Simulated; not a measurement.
**Ta (charge −0.1): single-point calculation**

- system: Ta (1 atom in the cell, total charge −0.1)
- method: DFT PBE, scalar-relativistic, plane waves, PAW, no spin polarisation

The structure derives from an entry of the Crystallography Open Database. Figures and captions count atoms from 1; the log counts them from 0 in places.

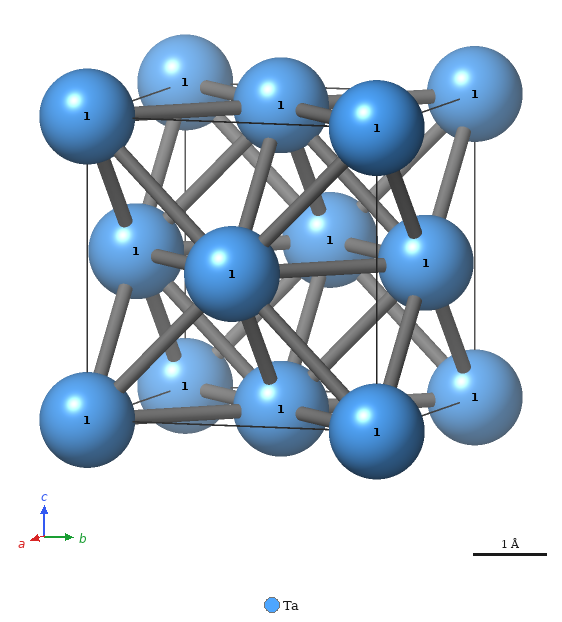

**Figure 1.** The input geometry (ball-and-stick view of the cell 4 times as large as that of the calculation, set on its symmetry axes, seen slightly off an axis; atoms are numbered from 1 in the order of the input). Near neighbours in the crystal (not all of them lie inside the picture): Ta has 12 Ta at 2.98 Å.

**Results in brief**

```tsv
quantity	value
outcome	converged
space group (tolerance 0.01 Å)	Fm-3m (225)
electrons treated	13.100
free energy	−9930.1947 eV
Fermi energy	18.204 eV
gap on the k-point mesh	none (metallic)
pressure	−4.31 GPa
largest force (length of the vector)	under 0.001 eV/Å
hardware	2 threads of Intel Xeon (Granite Rapids), 32 GiB of memory available, shared host
wall time	2.5 s (CPU time 4.6 s)
peak memory	0.34 GiB
```

Spin–orbit coupling is left out, which matters for Ta.

**Input**
```yaml
crystal:
  lattice:
    - [0.0, 2.11, 2.11]
    - [2.11, 0.0, 2.11]
    - [2.11, 2.11, 0.0]
  atoms:
    - { symbol: Ta, position: [0.0, 0.0, 0.0] }
total_charge: -0.1
basis:
  ecutwfc: 500
  fft_grid_basis: typed
kpoints:
  mp_grid: { grid: [14, 14, 14] }
hamiltonian:
  xc: pbe
scf:
  occupations: { method: gaussian, width: 0.05 }
output:
  forces: true
  stress: true
  eigenvalues: true
  bader: true
  write_density: true
  volumetric_format: npy
```

Run as:
```bash
dft run input.yaml --threads 2 --pin off --max-ram 4096MiB --backend cpu --events-out ev --progress --plain --runs-dir out
```

**What the program printed**
```
Engine: dft, x86_64-unknown-linux-gnu
Pseudopotentials: kind: paw
Pseudopotential: Ta, paw, valence charge 13, recommended cutoff 420 eV (normal), Ta.paw
Functional definition: PBE
  parameter kappa = 0.804
  parameter beta = 0.06672455060314922
  exchange = pbe_x(kappa = kappa, mu = beta*pi^2/3)
  correlation = pbe_c(beta = beta)
Crystal: 1 atoms, lattice volume = 18.788 Å³
Basis set: ecut = 500 eV, 531 PW (Γ), exchange–correlation on 48×48×48 points (8 copies of the dense FFT grid, shifted against one another)
Bands: 11, of which v1, the nominal top of the filled ones, is band 7 counted from 1 (6 counted from 0)
Symmetry: 48 space group operations
Space group: Fm-3m (ITA 225), of the structure as read, at distance tolerance 2.7e-5 Å
k-points: 104 of 2744
Non-local potential: Ta, projectors of the file, l = 0: 3, l = 1: 2, l = 2: 2, l = 3: 1
PAW form: soft (Blöchl's): semilocal exchange-correlation on the pseudo side does not see the compensation charge
PAW one-centre angular grid: Ta, 590 points (default); XC on 64 Gauss nodes
Initial density: superposition of atomic densities (neutral atoms scaled as one to the charged cell's electrons: chi_scale 0, normalization atom), corrected by the library's trained network
Initial wavefunctions: pseudopotential atomic-orbital guess
Functional: x = pbe(κ = 0.804, μ = 0.2195149727645171), c = pbe(β = 0.06672455060314922)
SCF iter   1: F=—  HF=-9930.207902 eV  |F-HF|=—  |Δ(HF+E_count)|=         —  Δρ=1.17e-2  dr2=2.84e-2  ethr=1.77e-3  ⟨swp⟩=6.0  Hψ=6671  notcnv=0
preconditioner: auto → none  [metal: Δε(μ)=0.017 eV  Ē_g=7.917 eV  σ=0.050 eV  W_gap=0.19  n_scr=0 (ndim 8)  ℏωp=19.3 eV  f_vac=0.000  D(μ)=1.49/eV (n_scr^D=14)]
SCF iter   2: F=—  HF=-9930.194845 eV  |F-HF|=—  |Δ(HF+E_count)|=   1.31e-2  Δρ=2.27e-3  dr2=8.70e-4  ethr=2.17e-4  ⟨swp⟩=3.0  Hψ=2957  notcnv=0  defer=43
SCF iter   3: F=—  HF=-9930.194639 eV  |F-HF|=—  |Δ(HF+E_count)|=   2.06e-4  Δρ=4.95e-4  dr2=1.47e-5  ethr=6.64e-6  ⟨swp⟩=2.0  Hψ=1578  notcnv=0  defer=43
SCF iter   4: F=—  HF=-9930.194658 eV  |F-HF|=—  |Δ(HF+E_count)|=   1.95e-5  Δρ=4.27e-5  dr2=1.03e-7  ethr=1.12e-7  ⟨swp⟩=2.0  Hψ=1356  notcnv=0  defer=43
iter 5 did not close the SCF: its close was put off for the readings that it lacked (scf_convergence_deferred on its scf_iter line)
SCF iter   5: F=-9930.194658 eV  HF=-9930.194658 eV  |F-HF|=7.75e-10  |Δ(HF+E_count)|=   6.17e-8  Δρ=1.34e-5  dr2=1.00e-8  ethr=7.89e-10  ⟨swp⟩=2.5  Hψ=1811  notcnv=0  defer=43
SCF iter   6: F=-9930.194658 eV  HF=-9930.194658 eV  |F-HF|=1.46e-11  |Δ(HF+E_count)|=   1.46e-9  Δρ=7.72e-7  dr2=4.16e-11  ethr=7.65e-11  ⟨swp⟩=2.9  Hψ=4007  notcnv=0
SCF 1 converged in 6 iterations: F = -9930.194658 eV  dr2 = 4.16e-11
  greatest PAW one-centre occupation: 0.999 electrons in one spin orbital (limit 2), on the Ta atom at site 0 (counted from 0), in its partial waves of l = 0
SCF converged after 6 iterations
Free energy (F): -9930.194658 eV
Harris-Foulkes:  -9930.194658 eV  (|F-HF|=1.46e-11)
Internal energy: -9930.192962 eV  (E = F + TS)
E sigma→0 (E₀):  -9930.193810 eV
Entropy (-TS):   -0.001696 eV (-1.696 meV/atom)
Fermi energy:    18.203632 eV
--- Per-component energies (eV) ---
  E_band       = -113.248917
  E_kinetic    = 367.228136
  E_local      = -571.102906  (includes V_loc(G=0)·N_el)
  E_nonlocal   = 14.530663
  E_hartree    = 197.021921
  E_xc         = -219.265976
  E_vxc        = -205.060824  (∫ρ·V_xc dr)
  E_paw        = -8396.632650  (= ΣΔE_a)
  E_vpaw       = -112.887979  (= ΣTr[D̂ρ^β])
  E_aug_tail   = 0.000083  (compensation charges beyond the density's cutoff)
  E_ewald      = -1321.972233
  E_smearing   = -0.001696  (= −TS)
  E_closure    = 0.000000  (closes the sum)
  E_deformation_potential = -2.622385  (in the stress; not in F)
  Σ components = -9930.194658   (vs F -9930.194658, Δ=0.00e0)
--- Forces (eV/Å), atoms counted from 1 ---
  atom   1  Ta    -0.00000000    -0.00000000     0.00000000
  max |Σ_I F_I| component: 1.64e-31 eV/Å
--- Stress (GPa, compression-positive) ---
       -4.309941       0.000000      -0.000000
        0.000000      -4.309941       0.000000
        0.000000       0.000000      -4.309941
  P = ⅓ Tr σ = -4.3099 GPa (-43.099 kbar)
--- Band table (eV; the first three rows and the last of 104) ---
  k-point 0: bands = ["-49.4033", "-15.4182", "-15.4182", "-15.4182", "9.9587", "18.5574", "18.5574", "18.5574", "21.5664", "21.5664", "30.2154"]
  k-point 1: bands = ["-49.3989", "-15.4723", "-15.4250", "-15.4250", "10.1622", "18.3799", "18.6542", "18.6542", "21.4710", "21.4710", "30.6372"]
  k-point 2: bands = ["-49.3867", "-15.6218", "-15.4442", "-15.4442", "10.7394", "17.9582", "18.8769", "18.8769", "21.3036", "21.3036", "31.5657"]
  k-point 103: bands = ["-49.2852", "-16.1530", "-16.0219", "-15.8009", "15.2015", "16.3854", "17.5455", "20.2860", "24.6152", "27.8771", "27.8915"]
--- Bader charges: 1 site ---
  site symbol  charge [e]  shift [e]
     0     Ta     -0.1000     0.0000
  estimated error of the sums over rays = 5.1e-7 e
```

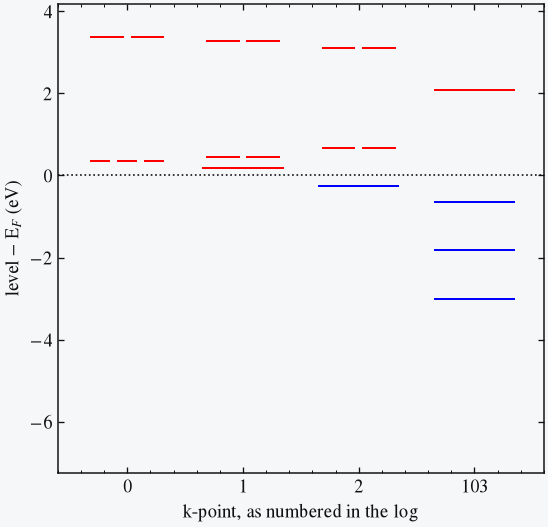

**Figure 2.** Kohn–Sham levels near the Fermi level (dotted) at the few k-points that the log prints; levels within 0.02 eV of each other stand side by side. The system is metallic on the full mesh.
